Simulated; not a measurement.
# Run report: C$_{3}$H$_{9}$AlO, single-point calculation

C$_{3}$H$_{9}$AlO, SMILES CO[CH](C)[AlH2], computed with RHF-CCSD(T), frozen core/def2-SVP.

The geometry comes from this level: PBE0-D4/def2-TZVP.

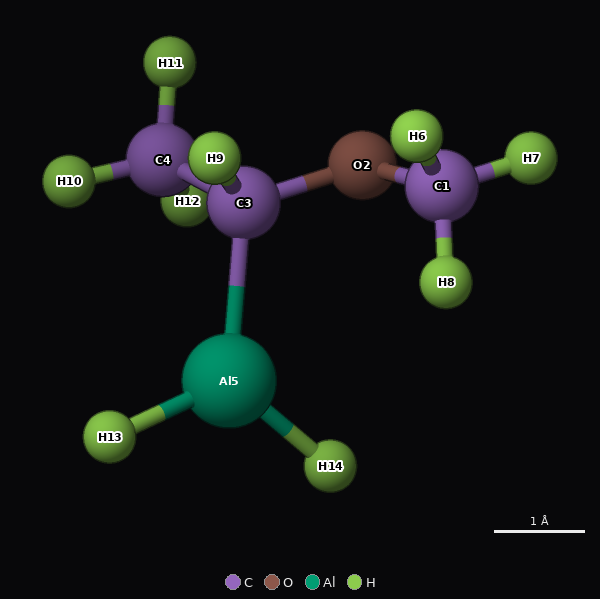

The input geometry (ball-and-stick view, seen at a tilt; atoms are numbered from 1 in the order of the input). Sticks mark near contacts. Bond lengths as drawn: Al–C 2.00 Å, Al–H 1.59 Å, C–C 1.52 Å, C–H 1.09 to 1.11 Å and C–O 1.39 to 1.42 Å.

**The input**
```yaml
crystal:
  periodic: [false, false, false]
  atoms:
    - {symbol: C, position_ang: [-1.585740, -0.566117, 1.118373]}
    - {symbol: O, position_ang: [-0.576596, -1.003921, 0.264322]}
    - {symbol: C, position_ang: [0.464559, -0.043122, 0.124675]}
    - {symbol: C, position_ang: [1.586455, -0.703243, -0.662365]}
    - {symbol: Al, position_ang: [-0.127021, 1.598253, -0.845211]}
    - {symbol: H, position_ang: [-1.211088, -0.390509, 2.137702]}
    - {symbol: H, position_ang: [-2.359658, -1.333798, 1.151522]}
    - {symbol: H, position_ang: [-2.046988, 0.371870, 0.759443]}
    - {symbol: H, position_ang: [0.855149, 0.206197, 1.126666]}
    - {symbol: H, position_ang: [2.445269, -0.031911, -0.751998]}
    - {symbol: H, position_ang: [1.922860, -1.617382, -0.163507]}
    - {symbol: H, position_ang: [1.264012, -0.984106, -1.669650]}
    - {symbol: H, position_ang: [0.817398, 2.880479, -0.852473]}
    - {symbol: H, position_ang: [-1.461610, 1.588110, -1.708599]}
basis:
  gaussian: {orbitals: def2-SVP}
correlation: {method: ccsd_t}
```

Run on 4 threads of INTEL XEON PLATINUM @ 2.30GHz, 23 GiB of memory available, shared host.

Command:
```bash
dft run in.yaml --threads 4 --pin off --events-out ev --progress --plain --max-ram 10444MiB
```

**What the program printed**
```
Functional definition: HF
  name "HF"
  cite "Fock, Z. Phys. 61, 126 (1930) doi:10.1007/BF01340294"
  parent pbe
  exchange = exact_x
  correlation = 0
1192 factors; integrals over basis functions are off by at most 1.5e-3 eV
mean field evaluation 1: about -11843.8325 eV, gradient 3.1e1 eV
mean field evaluation 2: about -11843.8396 eV, gradient 3.1e1 eV
mean field evaluation 4: about -11846.5533 eV, gradient 4.4e0 eV
mean field evaluation 8: about -11846.6041 eV, gradient 1.5e-4 eV
mean field evaluation 16: about -11846.5968 eV, gradient 2.0e-1 eV
mean field -11846.60413476 eV, -435.3546720358 hartree, gradient 2.9e-6 eV, S^2 0.000000; 0 other end points of the search recorded, 0 dependent functions left out
9 core orbitals not correlated: weight in the atoms' cores, before any rotation towards them, 1.000 or more for the frozen orbitals, at most 0.000 for the correlated occupied ones
reference -11846.60413476 eV, -435.3546720358 hartree; 15, 15 occupied and 95, 95 virtual orbitals, 1192 factors
second order -18.54691658 eV of doubles, -0.00000000 eV of singles
cycle   1  -19.59231825 eV  change    -1.0e0 eV  update   9.8e-2
cycle   2  -20.14552955 eV  change   -5.5e-1 eV  update   2.9e-2
cycle   3  -20.25933584 eV  change   -1.1e-1 eV  update   1.4e-2
cycle   4  -20.25703265 eV  change    2.3e-3 eV  update   3.6e-3
cycle   5  -20.25683382 eV  change    2.0e-4 eV  update   1.7e-3
cycle   6  -20.25705290 eV  change   -2.2e-4 eV  update   6.4e-4
cycle   7  -20.25674161 eV  change    3.1e-4 eV  update   3.5e-4
cycle   8  -20.25665194 eV  change    9.0e-5 eV  update   1.5e-4
cycle   9  -20.25670634 eV  change   -5.4e-5 eV  update   6.8e-5
cycle  10  -20.25670404 eV  change    2.3e-6 eV  update   2.5e-5
```

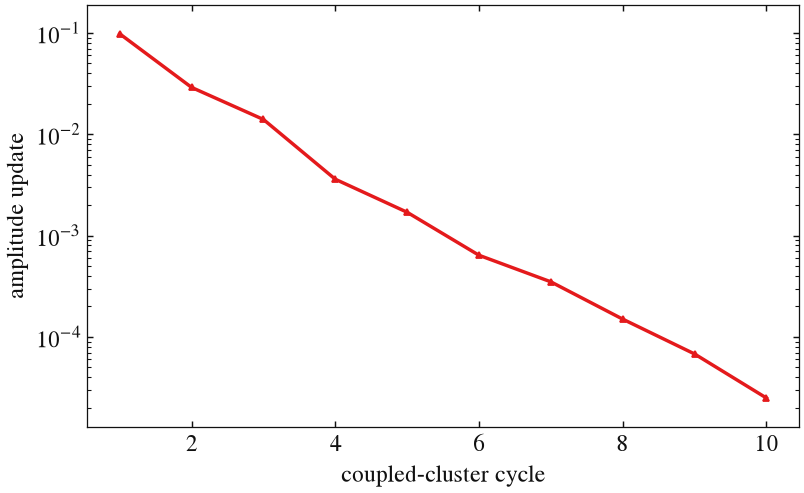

Convergence of the coupled-cluster equations: amplitude update against the coupled-cluster cycle. The residual falls at every step.

```
perturbative correction -0.55467713 eV, -0.0203840085 hartree
Total energy: -11867.41551593 eV, -436.1194761872 hartree
```

**Results in brief**

- outcome: converged
- total energy: −11867.4155 eV
- mean-field energy: −11846.6041 eV
- CCSD correlation: −20.2567 eV
- (T) correction: −0.5547 eV
- T1 diagnostic: 0.011
- SCF solution under orbital rotations: stable
- wall time: 3.8 s (CPU time 14 s)
- peak memory: 0.68 GiB

Hardware: 4 threads of Intel Xeon Platinum 8581C. The machine was shared, and the program was a development build.
